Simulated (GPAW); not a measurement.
# GaAs: how losses change with momentum transfer

GaAs, cubic, space group F4̄3m (No. 216), a = 5.654 Å. GPAW computed the loss function with PBE in the random-phase approximation, with local fields, on 10 × 10 × 10 k-points and with Lorentzian lines of 0.40 eV full width. Each curve belongs to one momentum that the fast electron hands over, and is widened by a Gaussian of 0.8 eV, much as a spectrometer would do.

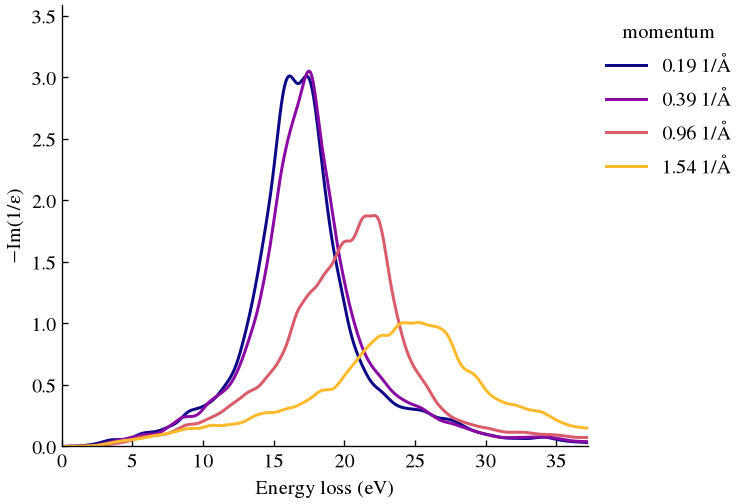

| momentum (1/Å) | highest point (eV) | its height |
| --- | --- | --- |
| 0.19 | 16.2 | 3.01 |
| 0.39 | 17.5 | 3.05 |
| 0.96 | 22.1 | 1.88 |
| 1.54 | 25.2 | 1.01 |

The highest point moves up with momentum, from 16.2 to 25.2 eV. Such a step can come from weight that passes from one maximum to another, rather than from one excitation that shifts. The momentum points along a body diagonal of the cube.

The run also holds a curve at 2.31 1/Å, not shown here: the loss there is too flat to have a clear peak. Small ripples in the curves can come from the mesh.

Run time: 7.9 s on 8 MPI ranks of Arm Neoverse V2, shared host (GPAW, whole script, PBE, GaAs, 2 atoms, k-mesh 10×10×10, cutoff 450 eV, screening cutoff 50 eV).
